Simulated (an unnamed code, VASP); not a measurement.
## FeSb2: VASP beside the unnamed code

Wanted: the spread between two codes on one cell, functional and k mesh.

Main program and level: unnamed code; plane waves, with VASP 6.6.1 beside it; single point at PBEsol, DFT+U and relaxation of the atoms at LDA, DFT+U.

**1. Set-up**

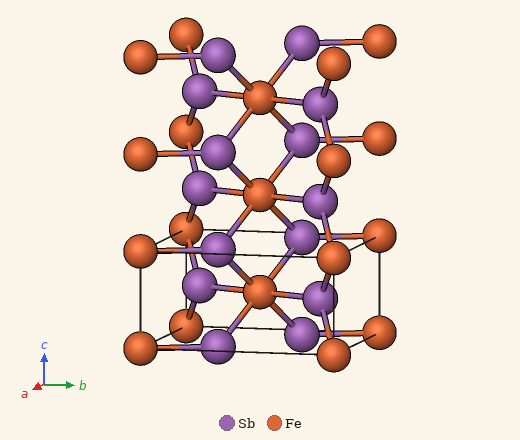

The cell as given, slightly off an axis (antimony purple, iron orange). 1×1×3 cells are drawn. Some periodic images of atoms are drawn too.

Coordinates:

```xyz
6
Lattice="5.8230 0.0000 0.0000 0.0000 6.5230 0.0000 0.0000 0.0000 3.1940" Properties=species:S:1:pos:R:3 pbc="T T T"
Sb    1.8156    0.9374    1.5970
Sb    4.0074    5.5856    1.5970
Sb    4.7271    2.3241    0.0000
Sb    1.0959    4.1989    0.0000
Fe    2.9115    3.2615    1.5970
Fe    0.0000    0.0000    0.0000
```

**2. VASP: single point, PBEsol, DFT+U**

A single point gives forces, pressure and levels at one fixed geometry, so differences don't come from the geometry; what else differs is listed under the comparison.

Lines of VASP's logs that name or quote its potential files are left out.

File INCAR:

```
SYSTEM = FeSb2
PREC = Accurate
ENCUT = 400
EDIFF = 1E-05
NELM = 100
ISMEAR = 0
SIGMA = 0.05
LREAL = .FALSE.
ALGO = Normal
GGA = PS
NBANDS = 27
ISPIN = 2
MAGMOM = 0 0 0 0 3 3
LDAU = .TRUE.
LDAUTYPE = 2
LDAUL = -1 2
LDAUU = 0 5.3
LDAUJ = 0 0
LDAUPRINT = 1
LASPH = .TRUE.
LMAXMIX = 4
LORBIT = 11
LWAVE = .FALSE.
LCHARG = .FALSE.
KPAR = 4
```

File POSCAR:

```
FeSb2
1.0
    5.8230000000      0.0000000000      0.0000000000
    0.0000000000      6.5230000000      0.0000000000
    0.0000000000      0.0000000000      3.1940000000
Sb Fe
4 2
Direct
    0.3118000000      0.1437000000      0.5000000000
    0.6882000000      0.8563000000      0.5000000000
    0.8118000000      0.3563000000      0.0000000000
    0.1882000000      0.6437000000      0.0000000000
    0.5000000000      0.5000000000      0.5000000000
    0.0000000000      0.0000000000      0.0000000000
```

File KPOINTS:

```
Automatic mesh
0
Gamma
4 4 6
0 0 0
```

PAW data sets: Sb and Fe (PBE family, release 64).

Started as:

```sh
$ mpirun -np 4 vasp_std
```

Numbers of over 12 decimals in the logs are rounded to 6 here.

Output:

```text
[banner, memory and clock lines left out]
running    4 mpi-ranks, on    1 nodes
 distrk:  each k-point on    1 cores,    4 groups
 distr:  one band on    1 cores,    1 groups

 POSCAR found type information on POSCAR SbFe
 POSCAR found :  2 types and       6 ions
|                                                                             |
|               ----> ADVICE to this user running VASP <----                  |
|                                                                             |
|     You enforced a specific xc type in the INCAR file but a different       |
|     [... a line on the potential file left out ...]
|     I HOPE YOU KNOW WHAT YOU ARE DOING!                                     |
|                                                                             |

 LDA part: xc-table for (Slater+PW92), standard interpolation
 POSCAR, INCAR and KPOINTS ok, starting setup
 FFT: planning ... GRIDC
 FFT: planning ... GRID_SOFT
 FFT: planning ... GRID
 WAVECAR not read
 entering main loop
       N       E                     dE             d eps       ncg     rms          rms(c)
DAV:   1     0.209420638423E+03    0.20942E+03   -0.11652E+04  3888   0.986E+02
DAV:   2    -0.115470143944E+02   -0.22097E+03   -0.21212E+03  3975   0.251E+02
DAV:   3    -0.281127599159E+02   -0.16566E+02   -0.15492E+02  4978   0.799E+01
DAV:   4    -0.286635815698E+02   -0.55082E+00   -0.54067E+00  4692   0.143E+01
DAV:   5    -0.286802454158E+02   -0.16664E-01   -0.16645E-01  5065   0.266E+00    0.191E+01
DAV:   6    -0.319438277340E+02   -0.32636E+01   -0.39934E+01  4770   0.110E+02    0.307E+01
DAV:   7    -0.270792243129E+02    0.48646E+01   -0.19409E+01  4718   0.779E+01    0.710E+00
DAV:   8    -0.275481893563E+02   -0.46897E+00   -0.17497E+00  5633   0.101E+01    0.424E+00
DAV:   9    -0.277207874002E+02   -0.17260E+00   -0.48256E-01  5999   0.869E+00    0.174E+00
DAV:  10    -0.278478687942E+02   -0.12708E+00   -0.13970E-01  6070   0.328E+00    0.128E+00
DAV:  11    -0.279926470042E+02   -0.14478E+00   -0.18884E-01  6086   0.435E+00    0.993E-01
DAV:  12    -0.280573480949E+02   -0.64701E-01   -0.79407E-02  6037   0.283E+00    0.674E-01
DAV:  13    -0.281061120850E+02   -0.48764E-01   -0.54012E-02  6371   0.265E+00    0.465E-01
DAV:  14    -0.281370890759E+02   -0.30977E-01   -0.40474E-02  6161   0.194E+00    0.343E-01
[...]
DAV:  22    -0.281890418677E+02   -0.11495E-02   -0.52063E-03  6215   0.645E-01    0.601E-02
DAV:  23    -0.281901301549E+02   -0.10883E-02   -0.94267E-03  6240   0.866E-01    0.497E-02
DAV:  24    -0.281906560559E+02   -0.52590E-03   -0.20350E-03  6177   0.413E-01    0.428E-02
DAV:  25    -0.281909541443E+02   -0.29809E-03   -0.56336E-03  6081   0.684E-01    0.349E-02
DAV:  26    -0.281911178264E+02   -0.16368E-03   -0.51687E-04  5741   0.214E-01    0.176E-02
DAV:  27    -0.281911449539E+02   -0.27127E-04   -0.16705E-03  5832   0.373E-01    0.156E-02
DAV:  28    -0.281911788444E+02   -0.33891E-04   -0.35517E-04  5182   0.192E-01    0.624E-03
DAV:  29    -0.281911872135E+02   -0.83691E-05   -0.56389E-05  2828   0.889E-02
   1 F= -.28191187E+02 E0= -.28190071E+02  d E =-.223256E-02  mag=     4.9767
```

From OUTCAR (step 2):

```text
ion  position               nearest neighbor table
   1  0.312  0.144  0.500-   5 2.57   6 2.59   6 2.59   2 2.88   3 3.60   3 3.60   3 3.60   3 3.60
                             4 3.70   4 3.70   4 3.70   4 3.70
   2  0.688  0.856  0.500-   5 2.57   6 2.59   6 2.59   1 2.88   4 3.60   4 3.60   4 3.60   4 3.60
                             3 3.70   3 3.70   3 3.70   3 3.70
   3  0.812  0.356  0.000-   6 2.57   5 2.59   5 2.59   4 2.88   1 3.60   1 3.60   1 3.60   1 3.60
                             2 3.70   2 3.70   2 3.70   2 3.70
   4  0.188  0.644  0.000-   6 2.57   5 2.59   5 2.59   3 2.88   2 3.60   2 3.60   2 3.60   2 3.60
                             1 3.70   1 3.70   1 3.70   1 3.70
   5  0.500  0.500  0.500-   1 2.57   2 2.57   3 2.59   4 2.59   3 2.59   4 2.59
   6  0.000  0.000  0.000-   3 2.57   4 2.57   1 2.59   2 2.59   1 2.59   2 2.59

  LATTYP: Found a simple orthorhombic cell.
 ALAT       =     3.1940000000
 B/A-ratio  =     1.8231058234
 C/A-ratio  =     2.0422667502

 Subroutine GETGRP returns: Found  8 space group operations
 (whereof  4 operations were pure point group operations)

The static configuration has the point symmetry C_2h.
 The point group associated with its full space group is D_2h.

 Found     36 irreducible k-points:

   k-points           NKPTS =     36   k-points in BZ     NKDIM =     36   number of bands    NBANDS=     27

   dimension x,y,z NGX =    40 NGY =   48 NGZ =   24
   dimension x,y,z NGXF=    80 NGYF=   96 NGZF=   48

   ENCUT  =  400.0 eV  29.40 Ry    5.42 a.u.   9.50 10.64  5.21*2*pi/ulx,y,z

   NELECT =      36.0000    total number of electrons

 k-points in reciprocal lattice and weights: Automatic mesh
   0.00000000  0.00000000  0.00000000       0.010
   0.25000000  0.00000000  0.00000000       0.021
   0.50000000  0.00000000  0.00000000       0.010
   0.00000000  0.25000000  0.00000000       0.021
   0.25000000  0.25000000  0.00000000       0.042
   0.50000000  0.25000000  0.00000000       0.021
   0.00000000  0.50000000  0.00000000       0.010
   0.25000000  0.50000000  0.00000000       0.021
   0.50000000  0.50000000  0.00000000       0.010
[...]
0.25000000  0.50000000  0.50000000       0.021
   0.50000000  0.50000000  0.50000000       0.010

atom =   5  type =  2  l = 2

 onsite density matrix

spin component  1

  0.9163  0.0000  0.0038  0.0000  0.0056
  0.0000  0.9353  0.0000  0.0187  0.0000
  0.0038  0.0000  0.9454  0.0000 -0.0101
  0.0000  0.0187  0.0000  0.9018  0.0000
  0.0056  0.0000 -0.0101  0.0000  0.9153

spin component  2

  0.5211  0.0000  0.0256  0.0000  0.3088
  0.0000  0.0946  0.0000 -0.1803  0.0000
  0.0256  0.0000  0.1546  0.0000  0.1594
  0.0000 -0.1803  0.0000  0.5379  0.0000
  0.3088  0.0000  0.1594  0.0000  0.5225

 occupancies and eigenvectors

  o =  0.0305  v =  0.0000  0.0000  0.0000  0.0000  0.0000  0.0000 -0.9423  0.0000 -0.3349 -0.0000      0.0000  0.0000  0.0000  0.0000  0.0000  0.0000  0.0000  0.0000  0.0000  0.0000
  o =  0.0698  v =  0.0000  0.0000  0.0000  0.0000  0.0000 -0.2852 -0.0000 -0.8264 -0.0000  0.4855      0.0000  0.0000  0.0000  0.0000  0.0000  0.0000  0.0000  0.0000  0.0000  0.0000
  o =  0.2728  v =  0.0000  0.0000  0.0000  0.0000  0.0000 -0.6814 -0.0000  0.5310 -0.0000  0.5037      0.0000  0.0000  0.0000  0.0000  0.0000  0.0000  0.0000  0.0000  0.0000  0.0000
  o =  0.6020  v =  0.0000  0.0000  0.0000  0.0000  0.0000  0.0000  0.3349 -0.0000 -0.9423 -0.0000      0.0000  0.0000  0.0000  0.0000  0.0000  0.0000  0.0000  0.0000  0.0000  0.0000
  o =  0.8555  v =  0.0000  0.0000  0.0000  0.0000  0.0000 -0.6740  0.0000 -0.1872 -0.0000 -0.7146      0.0000  0.0000  0.0000  0.0000  0.0000  0.0000  0.0000  0.0000  0.0000  0.0000
[...]
o =  0.0698  v =  0.0000  0.0000  0.0000  0.0000  0.0000  0.2852 -0.0000 -0.8264  0.0000  0.4855      0.0000  0.0000  0.0000  0.0000  0.0000  0.0000  0.0000  0.0000  0.0000  0.0000
  o =  0.2728  v =  0.0000  0.0000  0.0000  0.0000  0.0000 -0.6814 -0.0000 -0.5310  0.0000 -0.5037      0.0000  0.0000  0.0000  0.0000  0.0000  0.0000  0.0000  0.0000  0.0000  0.0000
  o =  0.6020  v =  0.0000  0.0000  0.0000  0.0000  0.0000 -0.0000 -0.3349 -0.0000 -0.9423 -0.0000      0.0000  0.0000  0.0000  0.0000  0.0000  0.0000  0.0000  0.0000  0.0000  0.0000
  o =  0.8555  v =  0.0000  0.0000  0.0000  0.0000  0.0000 -0.6740  0.0000  0.1872  0.0000  0.7146      0.0000  0.0000  0.0000  0.0000  0.0000  0.0000  0.0000  0.0000  0.0000  0.0000
  o =  0.8934  v =  0.0000 -0.4086  0.0000 -0.9127  0.0000  0.0000  0.0000  0.0000  0.0000  0.0000      0.0000  0.0000  0.0000  0.0000  0.0000  0.0000  0.0000  0.0000  0.0000  0.0000
  o =  0.9074  v =  0.5931 -0.0000  0.2628  0.0000  0.7611  0.0000  0.0000  0.0000  0.0000  0.0000      0.0000  0.0000  0.0000  0.0000  0.0000  0.0000  0.0000  0.0000  0.0000  0.0000
  o =  0.9210  v =  0.8025  0.0000 -0.1163 -0.0000 -0.5852  0.0000  0.0000  0.0000  0.0000  0.0000      0.0000  0.0000  0.0000  0.0000  0.0000  0.0000  0.0000  0.0000  0.0000  0.0000
  o =  0.9436  v =  0.0000 -0.9127  0.0000  0.4086 -0.0000  0.0000  0.0000  0.0000  0.0000  0.0000      0.0000  0.0000  0.0000  0.0000  0.0000  0.0000  0.0000  0.0000  0.0000  0.0000
  o =  0.9487  v =  0.0652 -0.0000 -0.9578  0.0000  0.2799  0.0000  0.0000  0.0000  0.0000  0.0000      0.0000  0.0000  0.0000  0.0000  0.0000  0.0000  0.0000  0.0000  0.0000  0.0000

 average (electrostatic) potential at core
       1 -83.6288       2 -83.6288       3 -83.6288       4 -83.6288       5 -40.3628
       6 -40.3628

 E-fermi :   8.8863

 spin component 1
 k-point     1 :       0.0000    0.0000    0.0000
  band No.  band energies     occupation
    ...
     15       4.7126      1.00000
     16       4.9656      1.00000
     17       5.3882      1.00000
     18       6.1159      1.00000
     19       6.9631      1.00000
     20      10.4163      0.00000
     21      11.3882      0.00000
     22      12.2091      0.00000
     23      12.8280      0.00000
     24      13.2843      0.00000
    ...

 k-point     2 :       0.2500    0.0000    0.0000
  band No.  band energies     occupation
    ...
     15       4.5641      1.00000
     16       4.7622      1.00000
     17       5.4930      1.00000
     18       7.5684      1.00000
     19       8.2600      1.00000
     20      10.7918      0.00000
     21      10.8880      0.00000
     22      11.5002      0.00000
     23      11.9643      0.00000
     24      13.1519      0.00000
    ...

 k-point     3 :       0.5000    0.0000    0.0000
  band No.  band energies     occupation
    ...
     14       4.2991      1.00000
     15       4.8067      1.00000
     16       4.8067      1.00000
     17       6.8980      1.00000
     18       6.8980      1.00000
     19      10.4901      0.00000
     20      10.4901      0.00000
     21      10.9559      0.00000
     22      10.9559      0.00000
     23      11.8237      0.00000
    ...

 k-point     4 :       0.0000    0.2500    0.0000
  band No.  band energies     occupation
    ...
     15       4.3278      1.00000
     16       4.8561      1.00000
     17       5.3923      1.00000
     18       7.2862      1.00000
     19       7.6463      1.00000
     20       9.4480      0.00000
     21      10.6795      0.00000
     22      11.5323      0.00000
     23      12.1820      0.00000
     24      12.4527      0.00000
    ...

 k-point     5 :       0.2500    0.2500    0.0000
  band No.  band energies     occupation
    ...
     14       4.3254      1.00000
     15       4.5882      1.00000
     16       5.2490      1.00000
     17       5.6569      1.00000
     18       6.5946      1.00000
     19       8.9838      0.00290
     20       9.6582      0.00000
     21      10.4367      0.00000
     22      11.0382      0.00000
     23      12.0471      0.00000
    ...

 k-point     6 :       0.5000    0.2500    0.0000
  band No.  band energies     occupation
    ...
     14       4.3054      1.00000
     15       5.0133      1.00000
     16       5.0133      1.00000
     17       6.8521      1.00000
     18       6.8521      1.00000
     19       8.9745      0.00630
     20       8.9745      0.00630
     21      11.0530      0.00000
     22      11.0530      0.00000
     23      12.0279      0.00000
    ...

  Total        5.6055457      8.2353868      7.0188573      0.0000000      0.0000000      0.0000000
  in kB       74.0285772    108.7590749     92.6932080      0.0000000      0.0000000      0.0000000
  external PRESSURE =      91.8269534 kB  Pullay stress =       0.0000000 kB

  energy-cutoff  :      400.00
  volume of cell :      121.32
      direct lattice vectors                 reciprocal lattice vectors
     5.823000000  0.000000000  0.000000000     0.171732784  0.000000000  0.000000000
     0.000000000  6.523000000  0.000000000     0.000000000  0.153303695  0.000000000
     0.000000000  0.000000000  3.194000000     0.000000000  0.000000000  0.313087038

 POSITION                                       TOTAL-FORCE (eV/Angst)
 -----------------------------------------------------------------------------------
      1.81561      0.93736      1.59700         0.297578     -0.243837     -0.000000
      4.00739      5.58564      1.59700        -0.297578      0.243837      0.000000
      4.72711      2.32414      0.00000         0.297578      0.243837     -0.000000
      1.09589      4.19886      0.00000        -0.297578     -0.243837      0.000000
      2.91150      3.26150      1.59700         0.000000     -0.000000      0.000000
      0.00000      0.00000      0.00000         0.000000     -0.000000      0.000000
 -----------------------------------------------------------------------------------
    total drift:                               -0.000000      0.000000     -0.000000

  FREE ENERGIE OF THE ION-ELECTRON SYSTEM (eV)
  ---------------------------------------------------
  free  energy   TOTEN  =       -28.1911872135 eV

  energy  without entropy=      -28.1889546575  energy(sigma->0) =      -28.19007094

 total charge
# of ion       s       p       d       tot
------------------------------------------
    1        1.176   1.259   0.053   2.488
    2        1.176   1.259   0.053   2.488
    3        1.176   1.259   0.053   2.488
    4        1.176   1.259   0.053   2.488
    5        0.409   0.493   6.415   7.317
    6        0.409   0.493   6.415   7.317
--------------------------------------------------
tot          5.522   6.021  13.043  24.586

 magnetization (x)
# of ion       s       p       d       tot
------------------------------------------
    1        0.014  -0.102  -0.002  -0.090
    2        0.014  -0.102  -0.002  -0.090
    3        0.014  -0.102  -0.002  -0.090
    4        0.014  -0.102  -0.002  -0.090
    5        0.024   0.004   2.779   2.807
    6        0.024   0.004   2.779   2.807
--------------------------------------------------
tot          0.101  -0.398   5.551   5.255

[... 6 further parts left out ...]
```

The run ends at a pressure of 9.18 GPa, with forces up to 0.38 eV/Å.

[end of part 1 of 2]

[Lines on the potential files, build, host, timing and source positions are cut from VASP's logs without a mark.]

[Logs are printed without paths, hosts, clocks, repeated set-up lines and the standing remarks that a program may print on its own settings, such as how far it seeks lower states.]

[Hosts, paths, dates, database ids (printed as entryN), source tags and the programs' standing remarks are cut or masked in the printed files.]
